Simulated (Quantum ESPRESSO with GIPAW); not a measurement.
# How 87Rb shifts follow the surroundings

All values are calculated: GIPAW with PBEsol, plane-wave PAW files from pslibrary 1.0.0 recipes, without spin-orbit coupling and without the macroscopic shape term, which differs by a few ppm between crystals (Quantum ESPRESSO with GIPAW, a patched development version). 

Some cells are computed entries of the Materials Project and may be hypothetical forms.

One Rb site from each crystal (a cation's neighbours lie within 1.2 to 1.3 times its shortest bond, with room for larger anions, an anion's are the cations that count it, and covalent partners count by their radii):

| crystal | space group | surroundings | neighbours | mean bond (Å) | σ_iso (ppm) | span (ppm) |
| --- | --- | --- | --- | --- | --- | --- |
| KRb2ScF6 | Fm-3m | RbF12 | 12 | 3.198 | 3229 | 0 |
| KRb2GaF6 | Fm-3m | RbF12 | 12 | 3.109 | 3192 | 0 |
| KRb2ScF6 | I4/m | RbF12 | 12 | 3.210 | 3189 | 36 |
| RbBe2BO3F2 | R32 | RbF6 | 6 | 2.833 | 3168 | 44 |
| RbH2PO4 | I-42d | RbO8 | 8 | 3.061 | 3165 | 9 |
| RbAlF4 | P4/mmm | RbF8 | 8 | 2.930 | 3161 | 63 |
| RbPO3 | Pnma | RbO8 | 8 | 3.047 | 3136 | 59 |
| RbMgF3 | Pm-3m | RbF12 | 12 | 2.869 | 3027 | 0 |

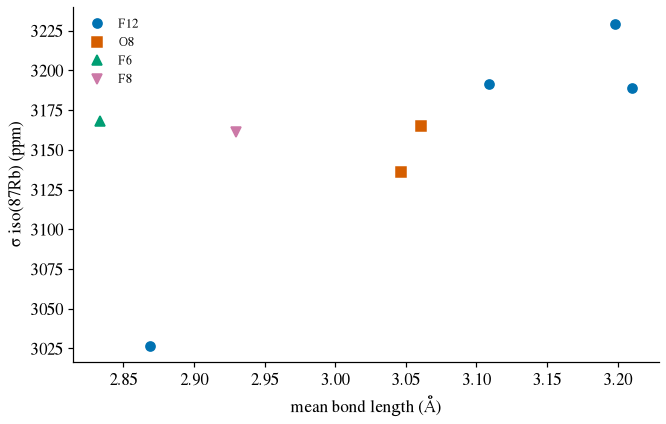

σ_iso against mean bond length, by kind of first shell.

Ranges by kind of site: F12: 3027 to 3229 ppm (4 sites); O8: 3136 to 3165 ppm (2 sites).

Q: What do these two sites give?

| crystal | space group | surroundings | neighbours | mean bond (Å) |
| --- | --- | --- | --- | --- |
| Rb2GeF6 | Fm-3m | RbF12 | 12 | 2.999 |
| Rb2NaAlF6 | Fm-3m | RbF12 | 12 | 3.000 |

Calculated:

| crystal | space group | surroundings | neighbours | mean bond (Å) | σ_iso (ppm) | span (ppm) |
| --- | --- | --- | --- | --- | --- | --- |
| Rb2GeF6 | Fm-3m | RbF12 | 12 | 2.999 | 3172 | 0 |
| Rb2NaAlF6 | Fm-3m | RbF12 | 12 | 3.000 | 3135 | 0 |

Rb2GeF6 (Fm-3m) lies inside the range of the 4 listed sites of the same kind. Rb2NaAlF6 (Fm-3m) lies inside the range of the 4 listed sites of the same kind.

Wall times in the study that this comes from, which may hold more runs than are used here (PBEsol), on shared hosts:

| program | run | formula | atoms | k-mesh | cutoff | hardware | runs | wall time |
| --- | --- | --- | --- | --- | --- | --- | --- | --- |
| Quantum ESPRESSO | SCF | RbPH2O4; RbMgF3 | 5 to 16 | 3×3×3 to 4×4×4 | 55 Ry to 65 Ry | 4 MPI ranks of Arm Neoverse V1 | 2 | 8.6 s to 2.3 min each |
| Quantum ESPRESSO's gipaw.x | NMR shieldings | various | 5 to 16 | 3×3×3 to 4×4×4 | 55 Ry to 75 Ry | 4 MPI ranks of Arm Neoverse V1 | 5 | 36 s to 8.7 min each |
| Quantum ESPRESSO's pw.x | SCF | various | 6 to 20 | 4×3×2 to 5×5×3 | 55 Ry to 60 Ry | 4 MPI ranks of Arm Neoverse V2 | 5 | 12 s to 3.1 min each |
| Quantum ESPRESSO's gipaw.x | NMR shieldings | various | 6 to 20 | 4×3×2 to 5×5×3 | 55 Ry to 60 Ry | 4 MPI ranks of Arm Neoverse V2 | 5 | 76 s to 17 min each |
| Quantum ESPRESSO's pw.x | SCF | KRb2GaF6; Rb2NaAlF6; Rb2GeF6 | 9 to 10 | 3×3×3 | 55 Ry to 75 Ry | 4 MPI ranks of Arm Neoverse V1 | 3 | 23 to 58 s each |

Each time is that of one step. Some steps read the files of earlier runs, which need not all be listed here.

[Hosts, paths, dates, database ids (printed as entryN), source tags and the programs' standing remarks are cut or masked in the printed files.]

[This study's Quantum ESPRESSO runs used a patched development version (8.0dev).]
